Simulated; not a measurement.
# Energy along a hop: V_P in P₄Ru

A P vacancy in P₄Ru (P2₁/c), in a supercell of 40 atoms with charge +1. A path for a P atom between two relaxed sites was found by the nudged elastic band method with five images, the highest of which climbs to the saddle (PBEsol). Points are images; the line only guides the eye.

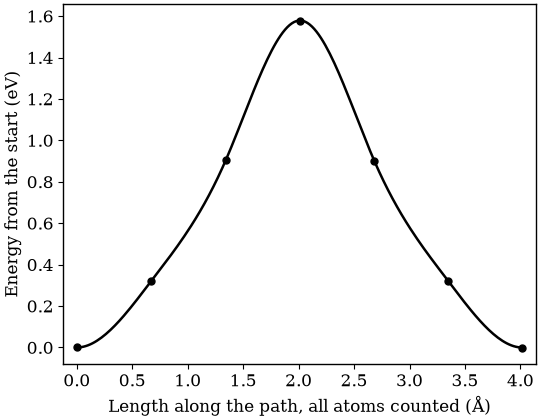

The barrier is 1.58 eV, the same both ways to within 0.01 eV. At the highest image the moving P atom is 2.36 Å from its nearest neighbour, a P atom, against 2.20 Å at the start. With an assumed attempt frequency of 10¹³ per second, that means practically no hops at 400 K. Charged cells stand in a uniform background. Whether P₄Ru takes this structure at room conditions isn't tested here.

Unless a measurement is named, the values are calculated.

Cost of the run (nudged elastic band, PBEsol, P31Ru8, 39 atoms, charge +1, k-mesh 1×1×1, cutoff 420 eV): 3 min of wall time on 4 threads of Intel Xeon 6975P-C (Granite Rapids), shared host.
